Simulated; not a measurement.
# Br on the N site in Ge₃N₄: how the atoms around it move

Br on the N site in Ge₃N₄, a crystal with space group P6₃/m: charge state −1, in a supercell of 56 atoms whose total spin moment was set to 1 μB. The atoms were relaxed with PBEsol.

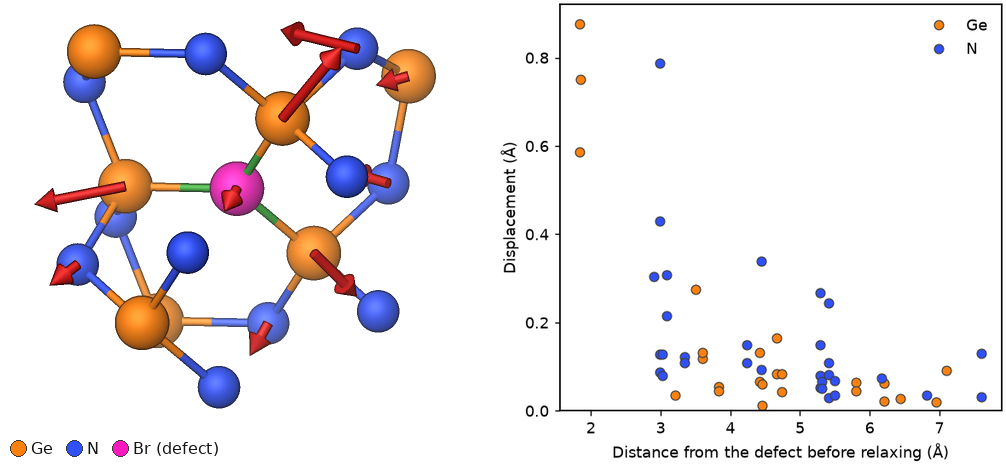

Left: the surroundings of the defect before relaxing, with arrows 2 times as long as the displacements. Right: how far each other atom moves.

The nearest neighbours of the Br atom are three Ge. Their distance from it grows from 1.84 to 2.59 Å on average. They don't all do so alike: afterwards they lie between 2.47 and 2.78 Å away. Br itself leaves the site's centre by 0.26 Å. The largest displacement of another atom is 0.88 Å; beyond 4.0 Å, half the shortest distance between a defect and its periodic image, no atom moves by more than 0.34 Å.

Run time: 9.3 min on 4 threads of Arm Neoverse V2, shared host (relaxation of atoms, PBEsol, spin-polarised, Ge24BrN31, 56 atoms, charge -1, k-mesh 1×1×1, cutoff 420 eV).
